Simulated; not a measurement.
**InHCl₂ (singlet): inputs that go wrong at a displaced geometry (v2)**

1 input is run for InHCl₂ (singlet) as typed; the log has to tell whether the result can be used and what must change.

Method: the settings change from run to run; program: unnamed code, Gaussian basis.

10 further runs of the same task are left out: 1 for a known fault of the program, 5 that didn't finish, 4 set aside as unsound or not needed.

## 1. The system

The geometry is a PBE0/def2-TZVP stationary point (not a proven minimum) with its atoms shifted at random (size 0.100 Å). No spin-orbit coupling is included. Elements past krypton take def2 core potentials.

4 atoms, charge 0, spin multiplicity 1.

Atoms are counted from 1 here; the program's logs count them from 0.

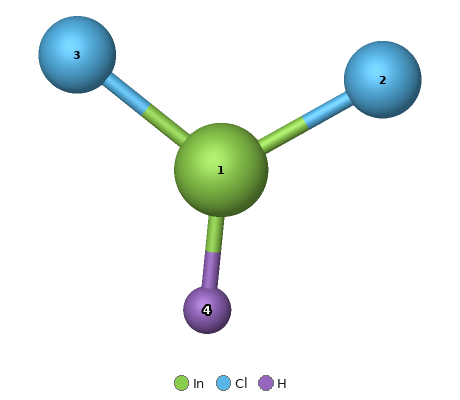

The structure; indium green, chlorine blue, hydrogen purple; atoms are numbered from 1 in the order of the file.

## 2. Try 1

Contents of in.yaml:

```yaml
crystal:
  periodic: [false, false, false]
  atoms:
    - {symbol: In, position_ang: [0.048087, -0.477528, -0.002966]}
    - {symbol: Cl, position_ang: [-0.116787, 0.821475, -1.911012]}
    - {symbol: Cl, position_ang: [-0.040167, 0.789052, 1.920088]}
    - {symbol: H, position_ang: [0.042942, -2.251282, 0.018662]}
basis:
  gaussian: {orbitals: def2-SVP}
correlation: {method: fic_mrcisd_q, electrons: outside_noble_gas, active_space: {window: {electrons: 2, orbitals: 2}, states: [{multiplicity: 1, weights: [1, 1, 1, 1, 1, 1, 1, 1, 1, 1, 1, 1, 1, 1, 1, 1, 1, 1, 1, 1, 1, 1, 1, 1, 1, 1, 1, 1, 1, 1]}]}}
scf: {lower_state_search: off}
```

Started as:

```console
$ dft run in.yaml --threads 1 --pin off --events-out ev --progress --plain --max-ram 2393MiB
```

Log:

```text
Functional definition: HF
  name "HF"
  cite "Fock, Z. Phys. 61, 126 (1930) doi:10.1007/BF01340294"
  parent pbe
  exchange = exact_x
  correlation = 0
these checks for a lower state are left out or cut short: stability, starts, cluster_reference, orbital_swaps, neighbouring_geometries, increment
1254 factors; integrals over basis functions are off by at most 2.1e-7 eV
mean field evaluation 1: about -30165.1158 eV, gradient 1.8e1 eV
mean field evaluation 2: about -30165.1736 eV, gradient 1.9e1 eV
mean field evaluation 4: about -30166.4752 eV, gradient 1.2e0 eV
mean field evaluation 8: about -30166.4882 eV, gradient 2.5e-3 eV
mean field -30166.48815943 eV, -1108.5979922791 hartree, gradient 1.4e-6 eV, S^2 0.000000; 0 other end points of the search recorded, 0 dependent functions left out
reference -30166.48815943 eV, -1108.5979922791 hartree; 28, 28 occupied and 39, 39 virtual orbitals, 1254 factors
Error: 30 states are sought, and the space of determinants holds 3 states of this symmetry and spin
```

It took 0.84 s on 1 thread of Intel Xeon 6975P-C, shared host.

What is wrong: The run stopped with an error. The list of states asked for (weights, spin or count) can't be met. Cure: mend what the message names.

## 3. Summary

```tsv
try	level	ended	cause	time
1	MRCISD+Q(2,2)/def2-SVP	stopped by an error	the list of states asked for (weights, spin or count) can't be met	0.84 s
```

1 stopped by an error.
